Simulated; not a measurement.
## Geometry relaxation, with input and output: Ta₅SiH (part 1 of 3)

Ta₅SiH (slab, 7 atoms in the cell), computed with DFT PBEsol, scalar-relativistic, plane waves, PAW, no spin polarisation.

The structure derives from an entry of the Crystallography Open Database. The input holds or restrains some coordinates. Forces given for the steps count only the free coordinates. It belongs to a series of runs on one base structure; here: SiH put at a bridge Ta-Ta site. Figures and captions count atoms from 1; the log counts them from 0 in places.

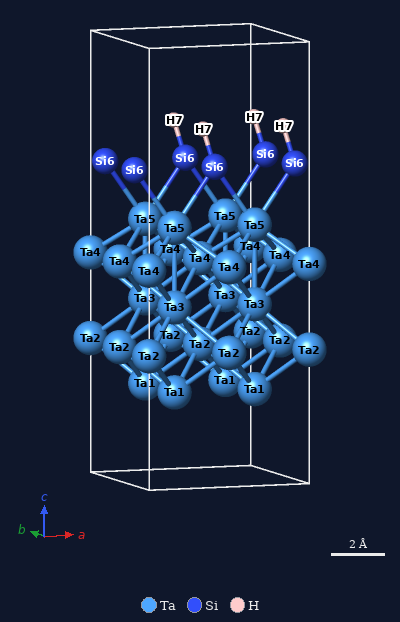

Figure 1. The input geometry (ball-and-stick view of the 2 × 2 repeat of the cell, with the vacuum cut short, seen slightly off an axis; atoms are numbered from 1 in the order of the input). An atom can appear more than once, as a periodic image.

### Summary

| quantity | value |
| --- | --- |
| outcome | converged under the restraints of the input |
| electrons treated | 70 |
| free energy | −49667.4950 eV |
| work function, top face | 5.27 eV |
| work function, bottom face | 4.09 eV |
| Fermi energy | 3.377 eV |
| gap on the k-point mesh | none (metallic) |
| final volume | 290.47 Å³ |
| work function (upper face) | 5.27 eV |
| largest force (length of the vector) at the end, held atoms and coordinates included | 1.356 eV/Å |
| hardware | 2 threads of AMD EPYC (Zen 5), 32 GiB of memory available, shared host |
| wall time | 1.8 min (CPU time 3.5 min) |
| peak memory | 0.8 GiB |

Warnings of the run: the exchange-correlation potential is rough where the density is thin. Spin–orbit coupling is left out, which matters for Ta.

### Input file
```yaml
crystal:
  lattice:
    - [3.2805195245, 0.0, 0.0]
    - [0.0, 3.2805195245, 0.0]
    - [0.0, 0.0, 26.9910390491]
  atoms:
    - { symbol: Ta, position: [0.5, 0.5, 0.3149193325] }
    - { symbol: Ta, position: [0.0, 0.0, 0.375689863] }
    - { symbol: Ta, position: [0.5, 0.5, 0.4367096052] }
    - { symbol: Ta, position: [0.0, 0.0, 0.4984513382] }
    - { symbol: Ta, position: [0.5, 0.5, 0.5507012] }
    - { symbol: Si, position: [0.0, 0.5, 0.6359146665] }
    - { symbol: H, position: [-0.1009196607, 0.6142169807, 0.688895213] }
basis:
  ecutwfc: 420
kpoints:
  mp_grid: { grid: [9, 9, 1] }
hamiltonian:
  xc: pbesol
scf:
  occupations: { method: gaussian, width: 0.1 }
output:
  forces: true
  eigenvalues: true
  write_density: true
  write_potential: true
  elf: true
  volumetric_format: npy
relax:
  adjacent_minimum: "off"
  f_tol: 0.03
  max_steps: 70
  constraints: [{ sites: [0, 1] }]
efield:
  axis: 3
  dipole_correction: true
  ramp_width: 0.04
```

Launch command:
```bash
dft run input.yaml --threads 2 --pin off --max-ram 5120MiB --backend cpu --events-out ev --progress --plain --runs-dir out
```

### The program's output
```
Engine: dft, x86_64-unknown-linux-gnu
Pseudopotentials: kind: paw
Pseudopotential: Ta, paw, valence charge 13, recommended cutoff 420 eV (normal), Ta.paw
Pseudopotential: Si, paw, valence charge 4, recommended cutoff 420 eV (normal), Si.paw
Pseudopotential: H, paw, valence charge 1, recommended cutoff 420 eV (normal), H.paw
Functional definition: PBEsol
  exchange = pbesol_x
  correlation = pbesol_c
Crystal: 7 atoms, lattice volume = 290.472 Å³
Basis set: ecut = 420 eV, 5731 PW (Γ), exchange–correlation on 48×48×384 points (8 copies of the dense FFT grid, shifted against one another)
Bands: 42, of which v1, the nominal top of the filled ones, is band 35 counted from 1 (34 counted from 0)
Symmetry: 1 space group operations
Space group: P1 (ITA 1), of the structure as read, at distance tolerance 6.6e-5 Å
k-points: 41 of 81 (time reversal used)
Non-local potential: Ta, projectors of the file, l = 0: 3, l = 1: 2, l = 2: 2, l = 3: 1
Non-local potential: Si, projectors of the file, l = 0: 2, l = 1: 2, l = 2: 2
Non-local potential: H, projectors of the file, l = 0: 2, l = 1: 1
PAW form: soft (Blöchl's): semilocal exchange-correlation on the pseudo side does not see the compensation charge
PAW frozen core: Ta, regenerated for the run's functional, and the local potential with it (the file was generated under x = pbe(κ = 0.804, μ = 0.2195149727645171), c = pbe(β = 0.06672455060314922))
PAW frozen core: Si, regenerated for the run's functional, and the local potential with it (the file was generated under x = pbe(κ = 0.804, μ = 0.2195149727645171), c = pbe(β = 0.06672455060314922))
PAW one-centre angular grid: Ta, 590 points (default); XC on 64 Gauss nodes
PAW one-centre angular grid: Si, 110 points (default); XC on 64 Gauss nodes
PAW one-centre angular grid: H, 110 points (default); XC on 64 Gauss nodes
Initial density: superposition of atomic densities (neutral atoms: chi_scale 0, normalization atom), corrected by the library's trained network
Initial wavefunctions: pseudopotential atomic-orbital guess
Functional: x = pbesol(κ = 0.804, μ = 0.12345679012345678), c = pbesol(β = 0.046)
SCF iter   1: F=—  HF=-49665.653708 eV  |F-HF|=—  |Δ(HF+E_count)|=         —  Δρ=6.47e-3  dr2=1.67e0  ethr=1.77e-3  p=-0.058 e·Å  D=-3.61e-2 V/Å  ΔV_dip=0.97 eV  dr2_dipole=6.77e-4  V_vac-E_F(+/−)=5.20/4.23 eV  ⟨swp⟩=8.5  Hψ=7964  notcnv=0
efield: sawtooth ramp at fractional position 0.9819 (placed from the atoms, in the widest stretch of the axis that holds none; the zero of the levels goes with the place), width 0.0400; the density the first Hamiltonian is built on has a dipole p = -0.058 e·Å; the dipole correction subtracts the counter field D = -3.61e-2 V/Å, which shifts the + side's vacuum level by +0.97 eV against the − side's; the planar-averaged density in the ramp window peaks in size at 4.5e-5 e/Å³
preconditioner: auto → LDOS  [metal: Δε(μ)=0.015 eV  Ē_g=3.969 eV  σ=0.100 eV  W_gap=0.08  n_scr=54 (ndim 8)  ℏωp=11.9 eV  f_vac=0.526  D(μ)=5.33/eV (n_scr^D=14)  β→1.0]
SCF iter   2: F=—  HF=-49665.585661 eV  |F-HF|=—  |Δ(HF+E_count)|=   6.80e-2  Δρ=3.39e-3  dr2=2.67e-1  ethr=1.77e-3  p=-0.034 e·Å  D=-2.10e-2 V/Å  ΔV_dip=0.57 eV  dr2_dipole=4.14e-2  V_vac-E_F(+/−)=4.53/3.96 eV  ⟨swp⟩=3.0  Hψ=2367  notcnv=0  defer=58
SCF iter   3: F=—  HF=-49665.572983 eV  |F-HF|=—  |Δ(HF+E_count)|=   1.27e-2  Δρ=7.11e-4  dr2=1.47e-2  ethr=3.81e-4  p=-0.030 e·Å  D=-1.86e-2 V/Å  ΔV_dip=0.50 eV  dr2_dipole=9.93e-4  V_vac-E_F(+/−)=4.60/4.10 eV  ⟨swp⟩=2.0  Hψ=2032  notcnv=0  defer=58
SCF iter   4: F=—  HF=-49665.572164 eV  |F-HF|=—  |Δ(HF+E_count)|=   8.20e-4  Δρ=2.75e-4  dr2=1.13e-3  ethr=2.10e-5  p=-0.028 e·Å  D=-1.76e-2 V/Å  ΔV_dip=0.48 eV  dr2_dipole=3.05e-4  V_vac-E_F(+/−)=4.58/4.10 eV  ⟨swp⟩=2.0  Hψ=2315  notcnv=0  defer=58
SCF iter   5: F=—  HF=-49665.572070 eV  |F-HF|=—  |Δ(HF+E_count)|=   9.42e-5  Δρ=7.09e-5  dr2=3.67e-5  ethr=1.61e-6  p=-0.027 e·Å  D=-1.69e-2 V/Å  ΔV_dip=0.46 eV  dr2_dipole=3.13e-6  V_vac-E_F(+/−)=4.58/4.12 eV  ⟨swp⟩=2.1  Hψ=2827  notcnv=0  defer=58
SCF iter   6: F=-49665.572069 eV  HF=-49665.572070 eV  |F-HF|=1.22e-6  |Δ(HF+E_count)|=   6.36e-7  Δρ=2.02e-5  dr2=2.42e-6  ethr=3.21e-8  p=-0.027 e·Å  D=-1.69e-2 V/Å  ΔV_dip=0.46 eV  dr2_dipole=6.36e-7  V_vac-E_F(+/−)=4.58/4.12 eV  ⟨swp⟩=25.1  Hψ=18920  notcnv=0
SCF 1 converged in 6 iterations: F = -49665.572069 eV  dr2 = 2.42e-6
  Residual-converged pass: ⟨swp⟩=1.2  Hψ=1894  notcnv=0  max |occ|·‖R‖ = 7.0e-9 eV (tolerance 1.0e-8 eV)  dr2=2.42e-6  dr2_onsite=1.33e-8  max |Δocc| = 4.7e-10
  greatest PAW one-centre occupation: 1.000 electrons in one spin orbital (limit 2), on the Ta atom at site 3 (counted from 0), in its partial waves of l = 0
relax step   1: F+E_penalty+E_count = -49665.57206898 eV  Δ(F+E_penalty+E_count) = +0.000e0 eV  max|allowed force component| = 2.289e0 eV/Å  Δτ_max = 0.0000 Å  (6 SCF iters, dr2 threshold 2.25e-5 eV, accepted)
Initial density: handed on by an earlier stage of this run
Initial wavefunctions: those handed on with the density
iter 1 solved again at ethr=2.91e-3 eV; its pass at ethr=3.10e-3 eV (dr2=2.04e0 eV) is discarded
SCF iter   1: F=—  HF=-49666.132194 eV  |F-HF|=—  |Δ(HF+E_count)|=         —  Δρ=1.15e-2  dr2=2.09e0  ethr=2.91e-3  p=-0.027 e·Å  D=-1.69e-2 V/Å  ΔV_dip=0.46 eV  dr2_dipole=2.72e-1  V_vac-E_F(+/−)=4.55/4.10 eV  ⟨swp⟩=1.9  Hψ=6320  notcnv=0  defer=37
efield: sawtooth ramp at fractional position 0.9819 (handed on by an earlier solve), width 0.0400; the density the first Hamiltonian is built on has a dipole p = -0.027 e·Å; the dipole correction subtracts the counter field D = -1.69e-2 V/Å, which shifts the + side's vacuum level by +0.46 eV against the − side's; the planar-averaged density in the ramp window peaks in size at 2.7e-6 e/Å³
preconditioner: auto → LDOS  [metal: Δε(μ)=0.009 eV  Ē_g=3.936 eV  σ=0.100 eV  W_gap=0.05  n_scr=54 (ndim 8)  ℏωp=11.9 eV  f_vac=0.528  D(μ)=6.09/eV (n_scr^D=28)  β→1.0]
SCF iter   2: F=—  HF=-49665.979460 eV  |F-HF|=—  |Δ(HF+E_count)|=   1.53e-1  Δρ=6.49e-3  dr2=6.20e-1  ethr=2.91e-3  p=-0.022 e·Å  D=-1.39e-2 V/Å  ΔV_dip=0.37 eV  dr2_dipole=1.09e-1  V_vac-E_F(+/−)=4.40/4.03 eV  ⟨swp⟩=3.0  Hψ=2673  notcnv=0  defer=38
SCF iter   3: F=—  HF=-49665.928354 eV  |F-HF|=—  |Δ(HF+E_count)|=   5.11e-2  Δρ=1.98e-3  dr2=5.58e-2  ethr=8.85e-4  p=-0.036 e·Å  D=-2.21e-2 V/Å  ΔV_dip=0.60 eV  dr2_dipole=4.50e-3  V_vac-E_F(+/−)=4.71/4.11 eV  ⟨swp⟩=2.3  Hψ=2899  notcnv=0  defer=38
SCF iter   4: F=—  HF=-49665.922465 eV  |F-HF|=—  |Δ(HF+E_count)|=   5.89e-3  Δρ=4.37e-4  dr2=2.54e-3  ethr=7.97e-5  p=-0.037 e·Å  D=-2.29e-2 V/Å  ΔV_dip=0.62 eV  dr2_dipole=1.14e-4  V_vac-E_F(+/−)=4.71/4.09 eV  ⟨swp⟩=2.2  Hψ=2348  notcnv=0  defer=39
SCF iter   5: F=—  HF=-49665.922158 eV  |F-HF|=—  |Δ(HF+E_count)|=   3.07e-4  Δρ=1.25e-4  dr2=2.13e-4  ethr=3.63e-6  p=-0.037 e·Å  D=-2.32e-2 V/Å  ΔV_dip=0.63 eV  dr2_dipole=2.48e-5  V_vac-E_F(+/−)=4.72/4.09 eV  ⟨swp⟩=2.1  Hψ=2391  notcnv=0  defer=39
SCF iter   6: F=-49665.922116 eV  HF=-49665.922155 eV  |F-HF|=3.89e-5  |Δ(HF+E_count)|=   3.16e-6  Δρ=3.22e-5  dr2=3.08e-5  ethr=1.43e-7  p=-0.037 e·Å  D=-2.32e-2 V/Å  ΔV_dip=0.63 eV  dr2_dipole=1.16e-5  V_vac-E_F(+/−)=4.72/4.09 eV  ⟨swp⟩=24.1  Hψ=19359  notcnv=0
SCF 2 converged in 6 iterations: F = -49665.922116 eV  dr2 = 3.08e-5
[... from here on the iterations of each SCF are left out, up to the last one ...]
relax step   2: F+E_penalty+E_count = -49665.92211582 eV  Δ(F+E_penalty+E_count) = -3.500e-1 eV  max|allowed force component| = 3.779e-1 eV/Å  Δτ_max = 0.1987 Å  (6 SCF iters, dr2 threshold 1.00e-4 eV, accepted)
efield: sawtooth ramp at fractional position 0.9819 (handed on by an earlier solve), width 0.0400; the density the first Hamiltonian is built on has a dipole p = -0.037 e·Å; the dipole correction subtracts the counter field D = -2.32e-2 V/Å, which shifts the + side's vacuum level by +0.63 eV against the − side's; the planar-averaged density in the ramp window peaks in size at 3.8e-6 e/Å³
eigensolver tolerance schedule calibrated: the retry pair's looser diagonalisation under-reported the residual by θ = 0.14 (0.23/decade); ethr = c·dr2/N_el runs at the constant in force after the calibration composes with the one it found (an armed cap, an earlier calibration), c = 1.9e-2
preconditioner: auto → LDOS  [metal: Δε(μ)=0.063 eV  Ē_g=3.957 eV  σ=0.100 eV  W_gap=0.33  n_scr=54 (ndim 8)  ℏωp=11.9 eV  f_vac=0.531  D(μ)=4.63/eV (n_scr^D=14)  β→1.0]
SCF 3 converged in 6 iterations: F = -49666.043705 eV  dr2 = 1.07e-6
  Residual-converged pass: ⟨swp⟩=1.0  Hψ=1888  notcnv=0  max |occ|·‖R‖ = 7.1e-9 eV (tolerance 1.0e-8 eV)  dr2=1.07e-6  dr2_onsite=3.62e-9  max |Δocc| = 4.4e-10
relax step   3: F+E_penalty+E_count = -49666.04370482 eV  Δ(F+E_penalty+E_count) = -1.216e-1 eV  max|allowed force component| = 4.404e-1 eV/Å  Δτ_max = 0.1936 Å  (6 SCF iters, dr2 threshold 8.92e-6 eV, accepted)
efield: sawtooth ramp at fractional position 0.9819 (handed on by an earlier solve), width 0.0400; the density the first Hamiltonian is built on has a dipole p = -0.041 e·Å; the dipole correction subtracts the counter field D = -2.58e-2 V/Å, which shifts the + side's vacuum level by +0.70 eV against the − side's; the planar-averaged density in the ramp window peaks in size at 4.3e-6 e/Å³
preconditioner: auto → LDOS  [metal: Δε(μ)=0.006 eV  Ē_g=3.978 eV  σ=0.100 eV  W_gap=0.03  n_scr=54 (ndim 8)  ℏωp=11.9 eV  f_vac=0.532  D(μ)=4.87/eV (n_scr^D=14)  β→1.0]
SCF 4 converged in 5 iterations: F = -49666.196109 eV  dr2 = 9.71e-6
relax step   4: F+E_penalty+E_count = -49666.19610904 eV  Δ(F+E_penalty+E_count) = -1.524e-1 eV  max|allowed force component| = 5.205e-1 eV/Å  Δτ_max = 0.1959 Å  (5 SCF iters, dr2 threshold 1.21e-5 eV, accepted)
efield: sawtooth ramp at fractional position 0.9819 (handed on by an earlier solve), width 0.0400; the density the first Hamiltonian is built on has a dipole p = -0.041 e·Å; the dipole correction subtracts the counter field D = -2.53e-2 V/Å, which shifts the + side's vacuum level by +0.68 eV against the − side's; the planar-averaged density in the ramp window peaks in size at 4.4e-6 e/Å³
preconditioner: auto → LDOS  [metal: Δε(μ)=0.042 eV  Ē_g=4.011 eV  σ=0.100 eV  W_gap=0.23  n_scr=54 (ndim 8)  ℏωp=11.9 eV  f_vac=0.534  D(μ)=4.90/eV (n_scr^D=14)  β→1.0]
SCF 5 converged in 5 iterations: F = -49666.439099 eV  dr2 = 8.98e-6
relax step   5: F+E_penalty+E_count = -49666.43909928 eV  Δ(F+E_penalty+E_count) = -2.430e-1 eV  max|allowed force component| = 6.655e-1 eV/Å  Δτ_max = 0.1967 Å  (5 SCF iters, dr2 threshold 1.00e-4 eV, accepted)
efield: sawtooth ramp at fractional position 0.9819 (handed on by an earlier solve), width 0.0400; the density the first Hamiltonian is built on has a dipole p = -0.042 e·Å; the dipole correction subtracts the counter field D = -2.62e-2 V/Å, which shifts the + side's vacuum level by +0.71 eV against the − side's; the planar-averaged density in the ramp window peaks in size at 2.2e-6 e/Å³
preconditioner: auto → LDOS  [metal: Δε(μ)=0.011 eV  Ē_g=4.047 eV  σ=0.100 eV  W_gap=0.06  n_scr=54 (ndim 8)  ℏωp=11.9 eV  f_vac=0.538  D(μ)=4.85/eV (n_scr^D=14)  β→1.0]
SCF 6 converged in 5 iterations: F = -49666.777482 eV  dr2 = 5.09e-6
relax step   6: F+E_penalty+E_count = -49666.77748250 eV  Δ(F+E_penalty+E_count) = -3.384e-1 eV  max|allowed force component| = 7.516e-1 eV/Å  Δτ_max = 0.1962 Å  (5 SCF iters, dr2 threshold 1.00e-4 eV, accepted)
efield: sawtooth ramp at fractional position 0.9819 (handed on by an earlier solve), width 0.0400; the density the first Hamiltonian is built on has a dipole p = -0.051 e·Å; the dipole correction subtracts the counter field D = -3.15e-2 V/Å, which shifts the + side's vacuum level by +0.85 eV against the − side's; the planar-averaged density in the ramp window peaks in size at 1.1e-6 e/Å³
preconditioner: auto → LDOS  [metal: Δε(μ)=0.031 eV  Ē_g=4.074 eV  σ=0.100 eV  W_gap=0.18  n_scr=54 (ndim 8)  ℏωp=11.9 eV  f_vac=0.541  D(μ)=5.63/eV (n_scr^D=16)  β→1.0]
SCF 7 converged in 5 iterations: F = -49667.114740 eV  dr2 = 1.26e-5
```
